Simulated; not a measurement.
# BeS: from ε₂ to the dielectric constant ε∞

BeS (space group F4̄3m, No. 216); a = 4.850 Å. The run used PBE, for independent particles, on a mesh of 12 × 12 × 12 k-points, with Gaussian lines of 0.74 eV full width.

All transitions between bands add to the electrons' share of the dielectric constant, ε∞, each weighted by the inverse of its energy.

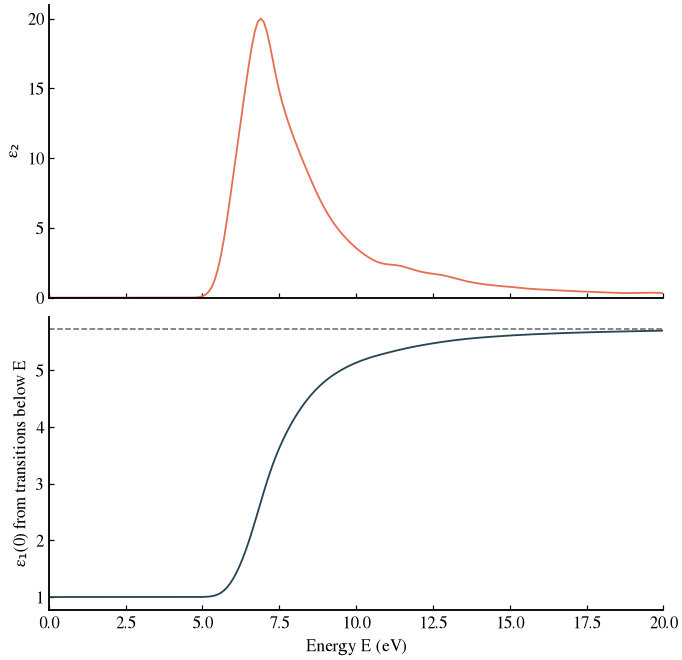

The lower curve adds up the transitions by ε₁(0) = 1 + (2/π) ∫ ε₂(E)/E dE, from zero to the energy on the axis. The dashed line marks where the run's own curve of ε₁ starts, 5.73. Half of what exceeds 1 is reached at 7.3 eV; transitions above 10 eV add 0.60. The integral ends at 5.70, within one per cent of that line. Weighted with E instead of 1/E, the same integral counts electrons: up to 20 eV it comes to 6.5 electrons for each BeS.

Local fields, left out here, as a rule lower ε∞. The attraction between electron and hole is left out; it would move strength to lower energies. Since PBE tends to underestimate gaps, a measured ε∞ is probably lower.

Unless a measurement is named, the values are calculated.

Run time: 1.2 s on 16 threads of Arm Neoverse V2, shared host (SCF and optical response, PBE, BeS, 2 atoms, k-mesh 5×5×5, cutoff 420 eV, dense mesh 12×12×12).
